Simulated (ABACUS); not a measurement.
**Run report: C, single-point calculation at one volume of an equation of state (part 1 of 2)**

C (P6₃/mmc, 12 atoms in the cell), computed with Kohn-Sham DFT of a periodic cell, r2SCAN, SG15 ONCV 1.2 PBE, no spin polarisation (ABACUS 3.10.1).

The structure derives from an entry of the Crystallography Open Database. It belongs to a series of runs on one base structure; here: volume scaled by 1.02.

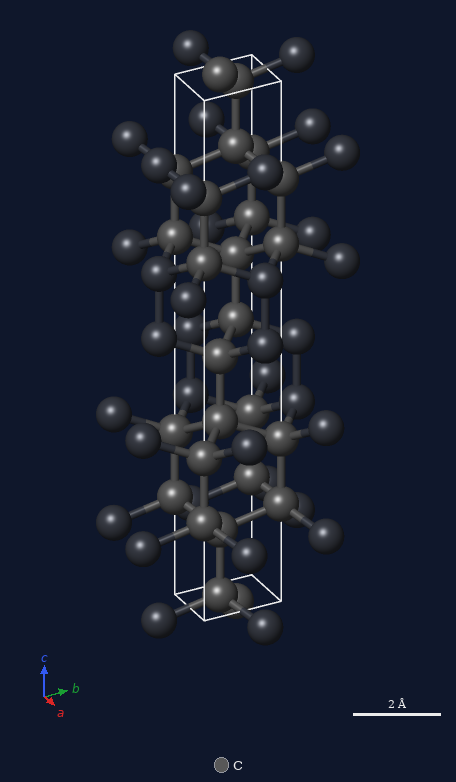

The structure as given in the input (ball-and-stick view of the cell of the calculation, seen slightly off an axis; neighbours outside the cell are drawn fainter). An atom can appear more than once, as a periodic image.

### Input
```
INPUT_PARAMETERS
suffix              C
calculation         scf
basis_type          pw
pseudo_dir          ./
symmetry            1
dft_functional      MGGA_X_R2SCAN+MGGA_C_R2SCAN
ecutwfc             95
pseudo_rcut         7
nspin               1
nbands              29
ks_solver           dav
smearing_method     fd
smearing_sigma      0.00367493
scf_thr             1e-08
scf_nmax            100
mixing_type         broyden
mixing_beta         0.7
cal_force           1
cal_stress          1
mixing_tau          1
kpar                4
```

### File STRU
```
ATOMIC_SPECIES
C 12.0110 C_ONCV_PBE-1.2.upf

LATTICE_CONSTANT
1.8897261246

LATTICE_VECTORS
2.5388031358 0.0000000000 0.0000000000
-1.2694015679 2.1986680108 0.0000000000
0.0000000000 0.0000000000 12.4375282125

ATOMIC_POSITIONS
Direct

C
0.0
12
0.6666666667 0.3333333333 0.3541700000 1 1 1
0.3333333333 0.6666666667 0.8541700000 1 1 1
0.6666666667 0.3333333333 0.1458300000 1 1 1
0.3333333333 0.6666666667 0.6458300000 1 1 1
0.6666666667 0.3333333333 0.4791700000 1 1 1
0.3333333333 0.6666666667 0.9791700000 1 1 1
0.6666666667 0.3333333333 0.0208300000 1 1 1
0.3333333333 0.6666666667 0.5208300000 1 1 1
0.0000000000 0.0000000000 0.8125000000 1 1 1
0.0000000000 0.0000000000 0.3125000000 1 1 1
0.0000000000 0.0000000000 0.6875000000 1 1 1
0.0000000000 0.0000000000 0.1875000000 1 1 1
```

### File KPT
```
K_POINTS
0
Gamma
8 8 2 0 0 0
```

Hardware: 4 threads of Intel Xeon (Granite Rapids), 64 GiB of memory available, shared host.

Launch command:
```bash
OMP_NUM_THREADS=1 mpirun -np 4 abacus > log
```

### What the program printed
```
ABACUS v3.10.1

               Atomic-orbital Based Ab-initio Computation at UStc

 ------------------------------------------------------------------------------------

 READING GENERAL INFORMATION
                           global_out_dir = OUT.C/
                           global_in_card = INPUT
                               pseudo_dir = ./
                              orbital_dir =
                                    DSIZE = 4
                                    GSIZE = 1

 READING UNITCELL INFORMATION
                                    ntype = 1
                  lattice constant (Bohr) = 1.88973
              lattice constant (Angstrom) = 1

 READING ATOM TYPE 1
                               atom label = C
                      L=0, number of zeta = 1
                      L=1, number of zeta = 1
                      L=2, number of zeta = 1
             number of atom for this type = 12

                        TOTAL ATOM NUMBER = 12
DIRECT COORDINATES
    atom                   x                   y                   z     mag                  vx                  vy                  vz
taud_C1            0.6666666667        0.3333333333        0.3541700000  0.0000        0.0000000000        0.0000000000        0.0000000000
taud_C2            0.3333333333        0.6666666667        0.8541700000  0.0000        0.0000000000        0.0000000000        0.0000000000
taud_C3            0.6666666667        0.3333333333        0.1458300000  0.0000        0.0000000000        0.0000000000        0.0000000000
taud_C4            0.3333333333        0.6666666667        0.6458300000  0.0000        0.0000000000        0.0000000000        0.0000000000
taud_C5            0.6666666667        0.3333333333        0.4791700000  0.0000        0.0000000000        0.0000000000        0.0000000000
taud_C6            0.3333333333        0.6666666667        0.9791700000  0.0000        0.0000000000        0.0000000000        0.0000000000
taud_C7            0.6666666667        0.3333333333        0.0208300000  0.0000        0.0000000000        0.0000000000        0.0000000000
taud_C8            0.3333333333        0.6666666667        0.5208300000  0.0000        0.0000000000        0.0000000000        0.0000000000
taud_C9            0.0000000000        0.0000000000        0.8125000000  0.0000        0.0000000000        0.0000000000        0.0000000000
taud_C10           0.0000000000        0.0000000000        0.3125000000  0.0000        0.0000000000        0.0000000000        0.0000000000
taud_C11           0.0000000000        0.0000000000        0.6875000000  0.0000        0.0000000000        0.0000000000        0.0000000000
taud_C12           0.0000000000        0.0000000000        0.1875000000  0.0000        0.0000000000        0.0000000000        0.0000000000

                          Volume (Bohr^3) = 468.511
                             Volume (A^3) = 69.426

 Lattice vectors: (Cartesian coordinate: in unit of a_0)
              +2.5388                  +0                  +0
              -1.2694            +2.19867                  +0
                   +0                  +0            +12.4375
 Reciprocal vectors: (Cartesian coordinate: in unit of 2 pi/a_0)
            +0.393886            +0.22741                  -0
                   -0           +0.454821                  -0
                   +0                  -0          +0.0804018
 The esolver type has been set to : ksdft_pw

                PAO radial cut off (Bohr) = 7

 Read in pseudopotential file is C_ONCV_PBE-1.2.upf
                     pseudopotential type = NC
          exchange-correlation functional = PBE
                 nonlocal core correction = 0
                        valence electrons = 4
                                     lmax = 1
                           number of zeta = 0
                     number of projectors = 4
                           L of projector = 0
                           L of projector = 0
                           L of projector = 1
                           L of projector = 1
 XC functional updated to : MGGA_X_R2SCAN+MGGA_C_R2SCAN
          exchange-correlation functional = MGGA_X_R2SCAN+MGGA_C_R2SCAN
     initial pseudo atomic orbital number = 0

 SETUP THE ELECTRONS NUMBER
             electron number of element C = 4
       total electron number of element C = 48
            AUTOSET number of electrons:  = 48
                           occupied bands = 24
                                   NBANDS = 29
                                   NLOCAL = 108

 SETUP THE PLANE WAVE BASIS
 energy cutoff for charge/potential (unit:Ry) = 380
            fft grid for charge/potential = [ 30, 30, 150 ]
                        fft grid division = [ 1, 1, 1 ]
        big fft grid for charge/potential = [ 30, 30, 150 ]
                                     nbxx = 135000
                                     nrxx = 135000

 SETUP PLANE WAVES FOR CHARGE/POTENTIAL
                    number of plane waves = 58675
                         number of sticks = 595

 PARALLEL PW FOR CHARGE/POTENTIAL
     PROC   COLUMNS(POT)             PW
        1            595          58675
 --------------- sum -------------------
        1            595          58675
                            number of |g| = 2918
                                  max |g| = 34.365
                                  min |g| = 0

----------- Double Check Mixing Parameters Begin ------------
mixing_type: broyden
mixing_beta: 0.7
mixing_gg0: 1
mixing_gg0_min: 0.1
mixing_ndim: 8
----------- Double Check Mixing Parameters End ------------

 LATTICE VECTORS: (CARTESIAN COORDINATE: IN UNIT OF A0)
              +2.5388                  +0                  +0
              -1.2694            +2.19867                  +0
                   +0                  +0            +12.4375
                       right hand lattice = 1
                                   NORM_A = 2.5388
                                   NORM_B = 2.5388
                                   NORM_C = 12.4375
                           ALPHA (DEGREE) = 90
                           BETA  (DEGREE) = 90
                           GAMMA (DEGREE) = 120

 The lattice vectors have been changed (STRU_SIMPLE.cif)

(for optimal symmetric configuration:)
                             BRAVAIS TYPE = 4
                     BRAVAIS LATTICE NAME = 04. Hexagonal cell
                                    ibrav = 4
                                    IBRAV = 4
                                  BRAVAIS = HEXAGONAL CELL
                       LATTICE CONSTANT A = 2.5388
                                C/A RATIO = 4.89897
Original cell was already a primitive cell.
                        ROTATION MATRICES = 24
              PURE POINT GROUP OPERATIONS = 12
                   SPACE GROUP OPERATIONS = 24
                                       C2 = 3
                                       C3 = 2
                                       C4 = 0
                                       C6 = 0
                                       S1 = 3
                                       S3 = 0
                                       S4 = 0
                                       S6 = 2
                              POINT GROUP = D_3d
                                       C2 = 7
                                       C3 = 2
                                       C4 = 0
                                       C6 = 2
                                       S1 = 7
                                       S3 = 2
                                       S4 = 0
                                       S6 = 2
               POINT GROUP IN SPACE GROUP = D_6h

 SETUP K-POINTS
                                    nspin = 1
                   Input type of k points = Monkhorst-Pack(Gamma)
                                   nkstot = 128
                       right hand lattice = 1
(for reciprocal lattice: )
                             BRAVAIS TYPE = 4
                     BRAVAIS LATTICE NAME = 04. Hexagonal cell
                                    ibrav = 4
                       right hand lattice = 1
(for k-lattice: )
                             BRAVAIS TYPE = 4
                     BRAVAIS LATTICE NAME = 04. Hexagonal cell
                                    ibrav = 4
                       right hand lattice = 1
                        ROTATION MATRICES = 24
                               nkstot_ibz = 20
K-POINTS REDUCTION ACCORDING TO SYMMETRY
     IBZ    DIRECT_X    DIRECT_Y    DIRECT_Z  WEIGHT  ibz2bz
       1  0.00000000  0.00000000  0.00000000  0.0078       0
       2 -0.12500000  0.12500000  0.00000000  0.0469       1
       3 -0.25000000  0.25000000  0.00000000  0.0469       2
       4 -0.37500000  0.37500000  0.00000000  0.0469       3
       5  0.50000000  0.50000000  0.00000000  0.0234       4
       6 -0.12500000  0.25000000  0.00000000  0.0469       9
       7 -0.25000000  0.37500000  0.00000000  0.0938      10
       8  0.50000000  0.37500000  0.00000000  0.0938      11
       9  0.50000000  0.25000000  0.00000000  0.0469      18
      10  0.37500000  0.37500000  0.00000000  0.0469      19
      11  0.00000000  0.00000000  0.50000000  0.0078      64
      12 -0.12500000  0.12500000  0.50000000  0.0469      65
      13 -0.25000000  0.25000000  0.50000000  0.0469      66
      14 -0.37500000  0.37500000  0.50000000  0.0469      67
      15  0.50000000  0.50000000  0.50000000  0.0234      68
      16 -0.12500000  0.25000000  0.50000000  0.0469      73
      17 -0.25000000  0.37500000  0.50000000  0.0938      74
      18  0.50000000  0.37500000  0.50000000  0.0938      75
      19  0.50000000  0.25000000  0.50000000  0.0469      82
      20  0.37500000  0.37500000  0.50000000  0.0469      83

                               nkstot now = 20
[... K-POINTS DIRECT COORDINATES: 20 rows ...]

           k-point number in this process = 5
       minimum distributed K point number = 5
[... stars of the k points ...]

[... K-POINTS CARTESIAN COORDINATES: 5 rows ...]

[... K-POINTS DIRECT COORDINATES: 5 rows ...]

 SETUP PLANE WAVES FOR WAVE FUNCTIONS
     energy cutoff for wavefunc (unit:Ry) = 95
              fft grid for wave functions = [ 30, 30, 150 ]
                    number of plane waves = 10745
                         number of sticks = 199

 PARALLEL PW FOR WAVE FUNCTIONS
     PROC   COLUMNS(POT)             PW
        1            199          10745
 --------------- sum -------------------
        1            199          10745

 SETUP NONLOCAL PSEUDOPOTENTIALS IN PLANE WAVE BASIS
 C non-local projectors:
 projector 1 L=0
 projector 2 L=0
 projector 3 L=1
 projector 4 L=1
      TOTAL NUMBER OF NONLOCAL PROJECTORS = 96

 Init Non-Local PseudoPotential table :
 Init Non-Local-Pseudopotential done.

                                     npwx = 7399

 -------------------------------------------
 SELF-CONSISTENT
 -------------------------------------------
                                 init_chg = atomic

 PW ALGORITHM --------------- ION=   1  ELEC=   1--------------------------------

 Density error is 0.585845882697
                          Error Threshold = 0.01
----------------------------------------------------------
     Energy           Rydberg                 eV
----------------------------------------------------------
 E_KohnSham     -136.3898234858      -1855.6787486209
 E_Harris       -132.7921406899      -1806.7297629999
 E_Fermi        1.0065937465         13.6954105233
----------------------------------------------------------

 PW ALGORITHM --------------- ION=   1  ELEC=   2--------------------------------

 Density error is 0.0410303573155
                          Error Threshold = 0.00122051225562
----------------------------------------------------------
     Energy           Rydberg                 eV
----------------------------------------------------------
 E_KohnSham     -136.4808225407      -1856.9168542804
 E_Harris       -135.6811093382      -1846.0361979599
 E_Fermi        1.0389979779         14.1362927098
----------------------------------------------------------

 PW ALGORITHM --------------- ION=   1  ELEC=   3--------------------------------

 Density error is 0.000326784018489
                          Error Threshold = 8.54799110739e-05
```

The r2SCAN equation of state behind this (12 atoms in its input) took 48 s of wall time on 4 MPI ranks of Intel Xeon 6975P-C (Granite Rapids). The machine was shared, so the time is rough.
